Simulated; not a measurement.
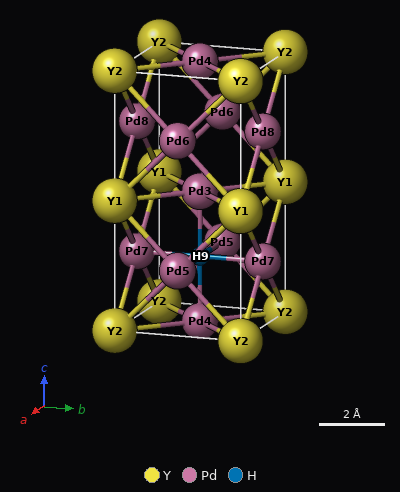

**Figure 1.** The input geometry (ball-and-stick view of the cell of the calculation, set on other vectors, seen slightly off an axis; atoms are numbered from 1 in the order of the input). An atom can appear more than once, as a periodic image.

## Y$_{2}$Pd$_{6}$H: geometry relaxation (part 1 of 2)

System: Y$_{2}$Pd$_{6}$H (P4/mmm, 9 atoms in the cell).
Method: DFT PBE, scalar-relativistic, plane waves, PAW, no spin polarisation.

The structure derives from an entry of the Crystallography Open Database. It belongs to a series of runs on one base structure; here: 1 H put on empty site 1 of 2 host cells, relaxed. Figures and captions count atoms from 1; the log counts them from 0 in places.

## The input
```yaml
crystal:
  lattice:
    - [8.2578773342, 0.0, 0.0]
    - [0.0, 4.1289386671, 0.0]
    - [0.0, 0.0, 4.1289386671]
  atoms:
    - { symbol: "Y", position: [0.5, 0.0, 0.0] }
    - { symbol: "Y", position: [0.0, 0.0, 0.0] }
    - { symbol: Pd, position: [0.5, 0.5, 0.5] }
    - { symbol: Pd, position: [0.0, 0.5, 0.5] }
    - { symbol: Pd, position: [0.25, 0.0, 0.5] }
    - { symbol: Pd, position: [0.75, 0.0, 0.5] }
    - { symbol: Pd, position: [0.25, 0.5, 0.0] }
    - { symbol: Pd, position: [0.75, 0.5, 0.0] }
    - { symbol: H, position: [0.25, 0.5, 0.5] }
basis:
  ecutwfc: 420
kpoints:
  mp_grid: { grid: [4, 6, 6] }
hamiltonian:
  xc: pbe
scf:
  occupations: { method: gaussian, width: 0.1 }
output:
  forces: true
  stress: true
  eigenvalues: true
relax:
  adjacent_minimum: "off"
  f_tol: 0.0325
  max_steps: 70
  cell: { stress_tol: 0.24 }
```

Launched with:
```bash
dft run input.yaml --threads 2 --pin off --max-ram 5120MiB --backend cpu --events-out ev --progress --plain --runs-dir out
```

## What the program printed
```
Engine: dft, x86_64-unknown-linux-gnu
Pseudopotentials: kind: paw
Pseudopotential: Y, paw, valence charge 11, recommended cutoff 420 eV (normal), Y.paw
Pseudopotential: Pd, paw, valence charge 18, recommended cutoff 420 eV (normal), Pd.paw
Pseudopotential: H, paw, valence charge 1, recommended cutoff 420 eV (normal), H.paw
Functional definition: PBE
  parameter kappa = 0.804
  parameter beta = 0.06672455060314922
  exchange = pbe_x(kappa = kappa, mu = beta*pi^2/3)
  correlation = pbe_c(beta = beta)
Crystal: 9 atoms, lattice volume = 140.781 Å³
Basis set: ecut = 420 eV, 2763 PW (Γ), exchange–correlation on 120×60×60 points (8 copies of the dense FFT grid, shifted against one another)
Bands: 79, of which v1, the nominal top of the filled ones, is band 66 counted from 1 (65 counted from 0)
Symmetry: 16 space group operations
Space group: P4/mmm (ITA 123), of the structure as read, at distance tolerance 5.2e-5 Å
k-points: 30 of 144
Non-local potential: Y, projectors of the file, l = 0: 3, l = 1: 2, l = 2: 2, l = 3: 1
Non-local potential: Pd, projectors of the file, l = 0: 2, l = 1: 2, l = 2: 2, l = 3: 1
Non-local potential: H, projectors of the file, l = 0: 2, l = 1: 1
PAW form: soft (Blöchl's): semilocal exchange-correlation on the pseudo side does not see the compensation charge
PAW one-centre angular grid: Y, 590 points (default); XC on 64 Gauss nodes
PAW one-centre angular grid: Pd, 590 points (default); XC on 64 Gauss nodes
PAW one-centre angular grid: H, 110 points (default); XC on 64 Gauss nodes
Initial density: superposition of atomic densities (neutral atoms: chi_scale 0, normalization atom), corrected by the library's trained network
Initial wavefunctions: pseudopotential atomic-orbital guess
Functional: x = pbe(κ = 0.804, μ = 0.2195149727645171), c = pbe(β = 0.06672455060314922)
SCF iter   1: F=—  HF=-49557.522841 eV  |F-HF|=—  |Δ(HF+E_count)|=         —  Δρ=3.70e-3  dr2=1.07e-1  ethr=1.77e-3  ⟨swp⟩=5.5  Hψ=8167  notcnv=0  defer=1
preconditioner: auto → Kerker (q_TF=auto, 2.696 Å⁻¹)  [metal: Δε(μ)=0.089 eV  Ē_g=9.141 eV  σ=0.100 eV  W_gap=0.47  n_scr=46 (ndim 8)  ℏωp=27.8 eV  f_vac=0.000  D(μ)=0.81/eV (n_scr^D=2)]
SCF iter   2: F=—  HF=-49557.518696 eV  |F-HF|=—  |Δ(HF+E_count)|=   4.14e-3  Δρ=2.22e-3  dr2=5.72e-2  ethr=8.14e-5  ⟨swp⟩=1.0  Hψ=2730  notcnv=0  defer=1
SCF iter   3: F=—  HF=-49557.512218 eV  |F-HF|=—  |Δ(HF+E_count)|=   6.48e-3  Δρ=7.14e-4  dr2=5.79e-3  ethr=4.37e-5  ⟨swp⟩=1.8  Hψ=2330  notcnv=0  defer=1
SCF iter   4: F=—  HF=-49557.511466 eV  |F-HF|=—  |Δ(HF+E_count)|=   7.52e-4  Δρ=2.81e-4  dr2=2.72e-4  ethr=4.42e-6  ⟨swp⟩=1.8  Hψ=2365  notcnv=0  defer=1
SCF iter   5: F=—  HF=-49557.511432 eV  |F-HF|=—  |Δ(HF+E_count)|=   3.39e-5  Δρ=8.06e-5  dr2=2.72e-5  ethr=2.07e-7  ⟨swp⟩=2.0  Hψ=3149  notcnv=0  defer=1
SCF iter   6: F=—  HF=-49557.511532 eV  |F-HF|=—  |Δ(HF+E_count)|=   9.99e-5  Δρ=2.18e-5  dr2=1.55e-6  ethr=2.08e-8  ⟨swp⟩=2.0  Hψ=3169  notcnv=0  defer=1
SCF iter   7: F=-49557.511531 eV  HF=-49557.511531 eV  |F-HF|=3.61e-8  |Δ(HF+E_count)|=   3.08e-7  Δρ=5.39e-6  dr2=6.56e-8  ethr=7.63e-11  ⟨swp⟩=7.3  Hψ=9372  notcnv=0
SCF 1 converged in 7 iterations: F = -49557.511531 eV  dr2 = 6.56e-8
  greatest PAW one-centre occupation: 0.999 electrons in one spin orbital (limit 2), on the Pd atom at site 4 (counted from 0), in its partial waves of l = 0
relax step   1: F+E_penalty+E_count = -49557.51153146 eV  Δ(F+E_penalty+E_count) = +0.000e0 eV  max|allowed force component| = 5.959e-1 eV/Å  Δτ_max = 0.0000 Å  P = +1.474 GPa  Ω = 140.781 Å³  (7 SCF iters, dr2 threshold 1.00e-7 eV, accepted)
Crystal: 9 atoms, lattice volume = 144.967 Å³
Basis set: ecut = 420 eV, 2783 PW (Γ), exchange–correlation on 120×60×60 points (8 copies of the dense FFT grid, shifted against one another)
Initial density: handed on by an earlier stage of this run
Initial wavefunctions: those handed on with the density
iter 1 solved again at ethr=9.43e-4 eV; its pass at ethr=3.10e-3 eV (dr2=1.24e0 eV) is discarded
SCF iter   1: F=—  HF=-49557.511100 eV  |F-HF|=—  |Δ(HF+E_count)|=         —  Δρ=1.24e-2  dr2=1.24e0  ethr=9.43e-4  ⟨swp⟩=1.0  Hψ=11080  notcnv=0
preconditioner: auto → Kerker (q_TF=auto, 2.683 Å⁻¹)  [metal: Δε(μ)=0.030 eV  Ē_g=9.073 eV  σ=0.100 eV  W_gap=0.17  n_scr=46 (ndim 8)  ℏωp=27.4 eV  f_vac=0.000  D(μ)=0.77/eV (n_scr^D=2)]
SCF iter   2: F=—  HF=-49557.421676 eV  |F-HF|=—  |Δ(HF+E_count)|=   8.94e-2  Δρ=7.80e-3  dr2=7.30e-1  ethr=9.43e-4  ⟨swp⟩=1.3  Hψ=2380  notcnv=0
SCF iter   3: F=—  HF=-49557.316095 eV  |F-HF|=—  |Δ(HF+E_count)|=   1.06e-1  Δρ=2.51e-3  dr2=6.49e-2  ethr=5.57e-4  ⟨swp⟩=2.1  Hψ=2941  notcnv=0
SCF iter   4: F=—  HF=-49557.307881 eV  |F-HF|=—  |Δ(HF+E_count)|=   8.21e-3  Δρ=1.05e-3  dr2=3.88e-3  ethr=4.96e-5  ⟨swp⟩=1.1  Hψ=2732  notcnv=0  defer=1
SCF iter   5: F=—  HF=-49557.307444 eV  |F-HF|=—  |Δ(HF+E_count)|=   4.37e-4  Δρ=2.92e-4  dr2=3.34e-4  ethr=2.96e-6  ⟨swp⟩=2.0  Hψ=2967  notcnv=0  defer=1
SCF iter   6: F=—  HF=-49557.307493 eV  |F-HF|=—  |Δ(HF+E_count)|=   4.85e-5  Δρ=8.22e-5  dr2=1.85e-5  ethr=2.55e-7  ⟨swp⟩=2.1  Hψ=3122  notcnv=0  defer=1
SCF iter   7: F=—  HF=-49557.307489 eV  |F-HF|=—  |Δ(HF+E_count)|=   3.47e-6  Δρ=3.11e-5  dr2=1.80e-6  ethr=1.41e-8  ⟨swp⟩=2.0  Hψ=3241  notcnv=0  defer=1
SCF iter   8: F=-49557.307489 eV  HF=-49557.307489 eV  |F-HF|=7.99e-8  |Δ(HF+E_count)|=   1.16e-7  Δρ=9.43e-6  dr2=1.30e-7  ethr=6.87e-10  ⟨swp⟩=8.0  Hψ=8329  notcnv=0
SCF 2 converged in 8 iterations: F = -49557.307489 eV  dr2 = 1.30e-7
  greatest PAW one-centre occupation: 0.999 electrons in one spin orbital (limit 2), on the Pd atom at site 6 (counted from 0), in its partial waves of l = 0
relax step   2: F+E_penalty+E_count = -49557.30748890 eV  Δ(F+E_penalty+E_count) = +2.040e-1 eV  max|allowed force component| = 1.577e0 eV/Å  Δτ_max = 0.1931 Å  P = -1.448 GPa  Ω = 144.967 Å³  energy of the carried Pulay correction = -1.470e-3 eV  (8 SCF iters, dr2 threshold 9.00e-7 eV, rejected (line search))
Crystal: 9 atoms, lattice volume = 142.765 Å³
Basis set: ecut = 420 eV, 2771 PW (Γ), exchange–correlation on 120×60×60 points (8 copies of the dense FFT grid, shifted against one another)
iter 1 solved again at ethr=5.31e-4 eV; its pass at ethr=3.10e-3 eV (dr2=6.95e-1 eV) is discarded
SCF iter   1: F=—  HF=-49557.657788 eV  |F-HF|=—  |Δ(HF+E_count)|=         —  Δρ=9.23e-3  dr2=7.03e-1  ethr=5.31e-4  ⟨swp⟩=1.0  Hψ=9549  notcnv=0
preconditioner: auto → Resta (q_TF=auto, 2.689 Å⁻¹)  ε∞=10.3  [insulator: Δε(μ)=0.155 eV  Ē_g=9.048 eV  σ=0.100 eV  W_gap=0.70  n_scr=46 (ndim 8)  ℏωp=27.6 eV  f_vac=0.000  D(μ)=0.73/eV (n_scr^D=2)  ε∞_Penn≈10.3]
SCF iter   2: F=—  HF=-49557.593121 eV  |F-HF|=—  |Δ(HF+E_count)|=   6.47e-2  Δρ=5.28e-3  dr2=2.87e-1  ethr=5.31e-4  ⟨swp⟩=1.4  Hψ=2384  notcnv=0
SCF iter   3: F=—  HF=-49557.552366 eV  |F-HF|=—  |Δ(HF+E_count)|=   4.08e-2  Δρ=1.20e-3  dr2=5.58e-3  ethr=2.19e-4  ⟨swp⟩=2.0  Hψ=2921  notcnv=0
SCF iter   4: F=—  HF=-49557.551387 eV  |F-HF|=—  |Δ(HF+E_count)|=   9.80e-4  Δρ=3.66e-4  dr2=2.30e-4  ethr=4.26e-6  ⟨swp⟩=2.5  Hψ=4032  notcnv=0
SCF iter   5: F=—  HF=-49557.551349 eV  |F-HF|=—  |Δ(HF+E_count)|=   3.74e-5  Δρ=9.64e-5  dr2=9.46e-6  ethr=1.75e-7  ⟨swp⟩=2.0  Hψ=3311  notcnv=0
SCF iter   6: F=—  HF=-49557.551461 eV  |F-HF|=—  |Δ(HF+E_count)|=   1.12e-4  Δρ=1.70e-5  dr2=4.42e-7  ethr=7.22e-9  ⟨swp⟩=2.4  Hψ=3398  notcnv=0
SCF iter   7: F=—  HF=-49557.551461 eV  |F-HF|=—  |Δ(HF+E_count)|=   2.27e-8  Δρ=5.09e-6  dr2=5.11e-8  ethr=3.37e-10  ⟨swp⟩=2.0  Hψ=3142  notcnv=0
SCF iter   8: F=—  HF=-49557.551461 eV  |F-HF|=—  |Δ(HF+E_count)|=   5.79e-9  Δρ=1.95e-6  dr2=4.68e-9  ethr=3.90e-11  ⟨swp⟩=2.0  Hψ=3603  notcnv=0
SCF iter   9: F=-49557.551461 eV  HF=-49557.551461 eV  |F-HF|=2.47e-10  |Δ(HF+E_count)|=  9.02e-10  Δρ=5.30e-7  dr2=4.45e-10  ethr=1.58e-12  ⟨swp⟩=7.6  Hψ=8273  notcnv=0
SCF 3 converged in 9 iterations: F = -49557.551461 eV  dr2 = 4.45e-10
relax step   3: F+E_penalty+E_count = -49557.55146143 eV  Δ(F+E_penalty+E_count) = -3.993e-2 eV  max|allowed force component| = 1.595e-2 eV/Å  Δτ_max = 0.0533 Å  P = -0.431 GPa  Ω = 142.765 Å³  energy of the carried Pulay correction = -7.022e-4 eV  (9 SCF iters, accepted)
Crystal: 9 atoms, lattice volume = 142.341 Å³
iter 1 solved again at ethr=8.81e-7 eV; its pass at ethr=3.10e-3 eV (dr2=1.15e-3 eV) is discarded
SCF iter   1: F=—  HF=-49557.552548 eV  |F-HF|=—  |Δ(HF+E_count)|=         —  Δρ=6.91e-4  dr2=1.33e-3  ethr=8.81e-7  ⟨swp⟩=2.8  Hψ=8859  notcnv=0
preconditioner: auto → Kerker (q_TF=auto, 2.691 Å⁻¹)  [metal: Δε(μ)=0.037 eV  Ē_g=9.094 eV  σ=0.100 eV  W_gap=0.20  n_scr=46 (ndim 8)  ℏωp=27.7 eV  f_vac=0.000  D(μ)=0.80/eV (n_scr^D=2)]
SCF iter   2: F=—  HF=-49557.552373 eV  |F-HF|=—  |Δ(HF+E_count)|=   1.75e-4  Δρ=3.36e-4  dr2=3.89e-4  ethr=8.81e-7  ⟨swp⟩=1.0  Hψ=2370  notcnv=0
SCF iter   3: F=—  HF=-49557.552397 eV  |F-HF|=—  |Δ(HF+E_count)|=   2.36e-5  Δρ=1.12e-4  dr2=5.08e-5  ethr=2.97e-7  ⟨swp⟩=1.3  Hψ=2445  notcnv=0
SCF iter   4: F=—  HF=-49557.552384 eV  |F-HF|=—  |Δ(HF+E_count)|=   1.26e-5  Δρ=3.46e-5  dr2=2.25e-6  ethr=3.88e-8  ⟨swp⟩=2.0  Hψ=2983  notcnv=0
iter 5 did not close the SCF: its close was put off for the readings that it lacked (scf_convergence_deferred on its scf_iter line)
SCF iter   5: F=-49557.552384 eV  HF=-49557.552384 eV  |F-HF|=1.62e-8  |Δ(HF+E_count)|=   6.07e-7  Δρ=7.23e-6  dr2=5.87e-8  ethr=1.72e-9  ⟨swp⟩=2.0  Hψ=3366  notcnv=0
SCF iter   6: F=-49557.552384 eV  HF=-49557.552384 eV  |F-HF|=3.35e-9  |Δ(HF+E_count)|=   7.86e-9  Δρ=1.19e-6  dr2=5.01e-9  ethr=4.48e-11  ⟨swp⟩=1.4  Hψ=6777  notcnv=0
SCF 4 converged in 6 iterations: F = -49557.552384 eV  dr2 = 5.01e-9
relax step   4: F+E_penalty+E_count = -49557.55238361 eV  Δ(F+E_penalty+E_count) = -9.222e-4 eV  max|allowed force component| = 9.115e-3 eV/Å  Δτ_max = 0.0011 Å  P = -0.048 GPa  Ω = 142.341 Å³  energy of the carried Pulay correction = -5.531e-4 eV  (6 SCF iters, dr2 threshold 7.98e-7 eV, accepted)
Initial wavefunctions: pseudopotential atomic-orbital guess (no wavefunctions were taken with the density)
iter 1 solved again at ethr=4.73e-9 eV; its pass at ethr=3.10e-3 eV (dr2=6.19e-6 eV) is discarded
SCF iter   1: F=—  HF=-49557.552814 eV  |F-HF|=—  |Δ(HF+E_count)|=         —  Δρ=3.03e-5  dr2=1.73e-7  ethr=4.73e-9  ⟨swp⟩=3.8  Hψ=14849  notcnv=0
preconditioner: auto → Kerker (q_TF=auto, 2.691 Å⁻¹)  [metal: Δε(μ)=0.039 eV  Ē_g=9.100 eV  σ=0.100 eV  W_gap=0.21  n_scr=46 (ndim 8)  ℏωp=27.7 eV  f_vac=0.000  D(μ)=0.80/eV (n_scr^D=2)]
SCF iter   2: F=—  HF=-49557.552917 eV  |F-HF|=—  |Δ(HF+E_count)|=   1.03e-4  Δρ=1.54e-5  dr2=4.80e-8  ethr=1.32e-10  ⟨swp⟩=2.0  Hψ=4218  notcnv=0
SCF iter   3: F=—  HF=-49557.552918 eV  |F-HF|=—  |Δ(HF+E_count)|=   4.18e-7  Δρ=2.27e-6  dr2=2.88e-9  ethr=3.66e-11  ⟨swp⟩=2.3  Hψ=3776  notcnv=0
iter 4 did not close the SCF: its close was put off for the readings that it lacked (scf_convergence_deferred on its scf_iter line)
SCF iter   4: F=-49557.552918 eV  HF=-49557.552918 eV  |F-HF|=5.97e-10  |Δ(HF+E_count)|=   6.93e-9  Δρ=3.11e-7  dr2=7.08e-10  ethr=2.20e-12  ⟨swp⟩=2.8  Hψ=3936  notcnv=0
iter 5 did not close the SCF: its close was put off for the readings that it lacked (scf_convergence_deferred on its scf_iter line)
SCF iter   5: F=-49557.552918 eV  HF=-49557.552918 eV  |F-HF|=8.73e-11  |Δ(HF+E_count)|=  5.09e-11  Δρ=1.02e-7  dr2=8.79e-11  ethr=1.00e-12  ⟨swp⟩=1.0  Hψ=2370  notcnv=0
SCF iter   6: F=-49557.552918 eV  HF=-49557.552918 eV  |F-HF|=1.46e-11  |Δ(HF+E_count)|=  7.28e-12  Δρ=2.96e-8  dr2=1.26e-12  ethr=1.00e-12  ⟨swp⟩=2.0  Hψ=5463  notcnv=0
SCF 5 converged in 6 iterations: F = -49557.552918 eV  dr2 = 1.26e-12
relax step   5: F+E_penalty+E_count = -49557.55291766 eV  Δ(F+E_penalty+E_count) = -5.341e-4 eV  max|allowed force component| = 9.156e-3 eV/Å  Δτ_max = 0.0000 Å  P = -0.053 GPa  Ω = 142.341 Å³  stress off target by 1.13e-1 GPa  SCF on the basis re-selected at this cell (its energy is not comparable with the rows above)  (6 SCF iters)
```

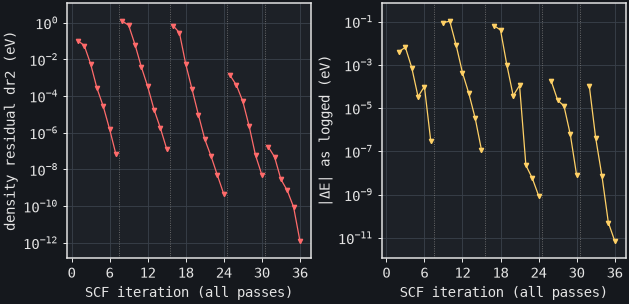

**Figure 2.** Convergence of the self-consistent field: density residual dr2 and size of the energy change against the SCF iteration. The dotted lines part the SCF passes of the relaxation: geometry steps, rejected trials and re-solves on a re-selected basis. The 5 passes take 6 to 9 iterations each, 36 in all.

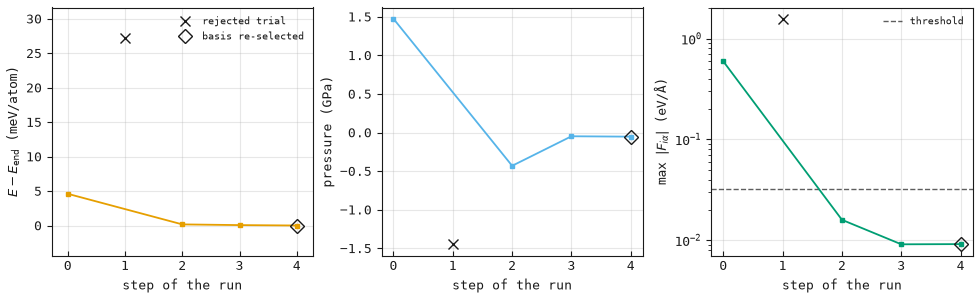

**Figure 3.** Progress of the relaxation, step by step (the first geometry is step 0 here and step 1 in the log).

Time and hardware: the PBE cell relaxation behind this (9 atoms in its input) needed 50 s of wall time on 2 threads of Intel Xeon Platinum 8488C (Sapphire Rapids), with a peak memory of 0.67 GiB. The machine was shared, so the time is rough. The program was a development build.
